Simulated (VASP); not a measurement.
# Counting the atoms in a cell of Ni₃Si

Ni₃Si (space group Pm3̄m, No. 221), with a = 3.427 Å. This is the relaxed structure, by PBEsol with D3(BJ) dispersion in VASP.

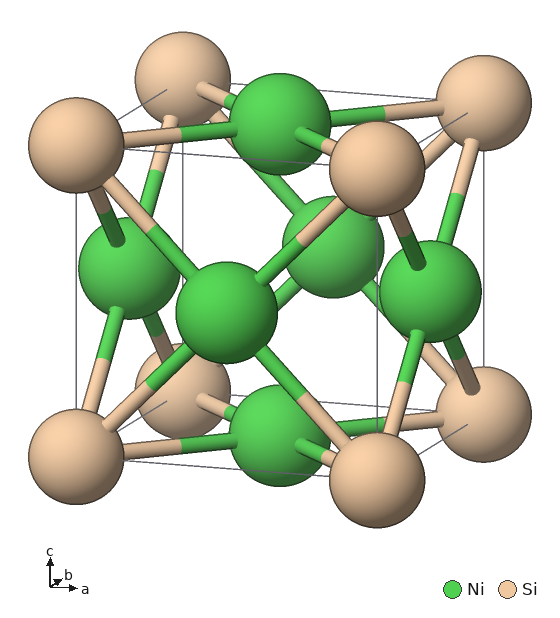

An atom on a face belongs half to this cell, one on an edge a quarter and one at a corner an eighth, since the neighbouring cells share it. That gives:

| element | place | drawn | share of each | atoms |
| --- | --- | --- | --- | --- |
| Ni | on a face | 6 | 1/2 | 3 |
| Si | at a corner | 8 | 1/8 | 1 |

So the cell holds 3 Ni and 1 Si, which is one formula unit of Ni₃Si.

Its volume is 40.24 Å³ and the atoms in it weigh 204.17 u, so the density is 204.17 × 1.6605 / 40.24 = 8.42 g/cm³.

The relaxed cell's volume is 9.4 % smaller than the measured one.

The run (VASP, cell relaxation, PBEsol+D3(BJ), spin-polarised, SiNi3, 4 atoms, k-mesh 6×6×6, cutoff 400 eV) took 29 s on 8 MPI ranks of AMD EPYC 7R43 (Zen 3), shared host.
